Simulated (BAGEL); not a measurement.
# AgCl (silver chloride) at HF/x2c-SV(P)all (DKH2, density fitting with AutoAux)

Aim: a geometry optimisation of AgCl (silver chloride). 

The calculation is run with BAGEL 1.2.2.

2 further runs of the same task are left out: 2 set aside as unsound or not needed.

**The experiment to reproduce.**

Huber and Herzberg, Constants of Diatomic Molecules quotes, for the gas: bond length 2.28079 Å.

How close the calculation comes is told below.

**1. Starting point**

AgCl: 2 atoms, total charge 0, spin state singlet. As SMILES, `[Cl][Ag]`. All atoms were displaced at random from a relaxed shape. The run starts from this shape.

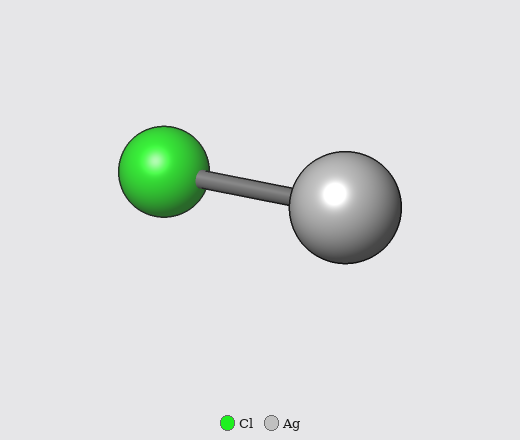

The structure, seen from a chosen angle (chlorine green, silver light grey).

**2. A structure relaxation at HF/x2c-SV(P)all (DKH2, density fitting with AutoAux)**

The input, input.json:

```json
{ "bagel": [

{
  "title": "molecule",
  "basis": "x2c-sv_p_all.json",
  "df_basis": "x2c-sv_p_all-autoaux.json",
  "angstrom": true,
  "dkh": true,
  "geometry": [
    { "atom": "Cl", "xyz": [       1.007153,      -0.364701,       0.493363 ] },
    { "atom": "Ag", "xyz": [      -0.986246,       0.310987,      -0.498236 ] }
  ]
},

{
  "title": "optimize",
  "internal": false,
  "maxiter": 40,
  "method": [
    { "title": "hf" }
  ]
}

]}
```

The basis set x2c-SV(P)all is read from a file made from the Basis Set Exchange's data (not shown).

On the command line:

```bash
$ BAGEL_NUM_THREADS=1 BAGEL input.json > input.out
```

The program printed:

```text
* using 1 threads per process

  ===============================================================
  ===============================================================

  *** Geometry ***

  { "atom" : "Cl", "xyz" : [      1.903243,     -0.689185,      0.932321 ] },
  { "atom" : "Ag", "xyz" : [     -1.863735,      0.587680,     -0.941530 ] },

  Number of auxiliary basis functions:      544

  Since a DF basis is specified, we compute 2- and 3-index integrals:
    o Being stored without compression. Storage requirement is 0.018 GB

  Number of basis functions:       64
  Number of electrons      :       64

    * METHOD: MOLECULE                             0.40

    * Use approximate Hessian for optimization

  *** RHF ***

  === Nuclear Repulsion ===
   181.7231887124

      * DIIS with orbital gradients will be used.

  === RHF iteration (x2c-sv_p_all.json) ===
      0      -5771.68457670          0.02909269           0.12
      1      -5771.76408324          0.02574828           0.12
      2      -5771.91750284          0.00089170           0.12
      3      -5771.91844578          0.00042168           0.12
      4      -5771.91870907          0.00015820           0.12
      5      -5771.91876271          0.00004135           0.12
      6      -5771.91876547          0.00001532           0.11
      7      -5771.91876586          0.00000478           0.11
      8      -5771.91876590          0.00000139           0.11
      9      -5771.91876590          0.00000038           0.11
     10      -5771.91876590          0.00000016           0.11
     11      -5771.91876590          0.00000004           0.11
     12      -5771.91876590          0.00000002           0.12
     13      -5771.91876590          0.00000001           0.12
    * SCF iteration converged.

    * Permanent dipole moment:
           (    2.390342,    -0.810237,     1.189055) a.u.

  * Nuclear energy gradient

    o Atom   0
        x         -0.0110942859
        y          0.0037605496
        z         -0.0055187560
    o Atom   1
        x          0.0110942858
        y         -0.0037605480
        z          0.0055187558
  * Gradient computed with                              2.26

  === Convergence status ===

                         Maximum     Tolerance   Converged?
  * Gradient            0.011094      0.000010           No
  * Displacement        0.011091      0.000040           No
  * Energy change   -5771.918766      0.000001           No

  *** Geometry optimization started ***
     iter         energy               grad rms       time

      1      -5771.91876590          0.00747622        4.58
      2      -5771.91905852          0.00559161        3.76
      3      -5771.91945842          0.00057046        3.96
      4      -5771.91946307          0.00004901        3.68
      5      -5771.91946311          0.00000049        3.44

  *** Geometry ***

  { "atom" : "Cl", "xyz" : [      1.973710,     -0.713071,      0.967374 ] },
  { "atom" : "Ag", "xyz" : [     -1.889223,      0.596320,     -0.954208 ] },

    * METHOD: OPTIMIZE                            19.42

  ===============================================================
```

It took 20 s on 1 thread of Arm Neoverse N1, shared host; peak memory 0.21 GiB.

The path in brief:

| step | energy from the first frame kept (eV) | largest force (eV/Å) |
| --- | --- | --- |
| 0 | 0.0000 | 0.6659 |
| 1 | -0.0080 | 0.4980 |
| 2 | -0.0188 | 0.0508 |
| 3 | -0.0190 | 0.0044 |
| 4 | -0.0190 | 0.0000 |

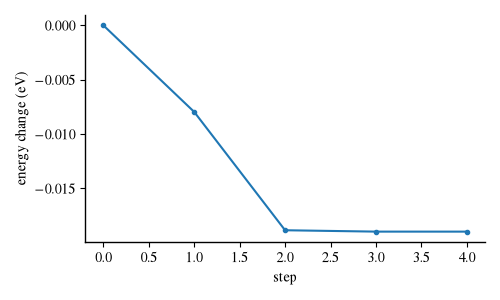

Energy along the run.

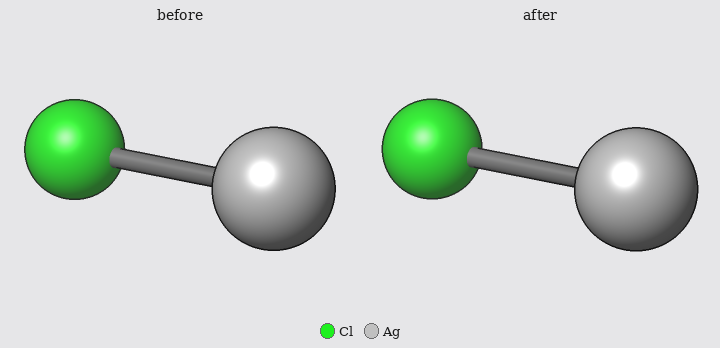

Before and after, at one scale.

After the run. Bond lengths: Cl1–Ag2 2.386 Å.

**3. Outcome**

At HF/x2c-SV(P)all (DKH2, density fitting with AutoAux):

| quantity | value |
| --- | --- |
| total energy at the end | -5771.91946 Eh |
| bond length | 2.386 Å |

What this shows: At the final geometry: Bond lengths: Cl1–Ag2 2.386 Å. The optimisation took 5 steps and changed the energy by -0.019 eV. The measured bond length is 2.281 Å (Huber and Herzberg, Constants of Diatomic Molecules); the computed value is 0.105 Å (5 %) too high.
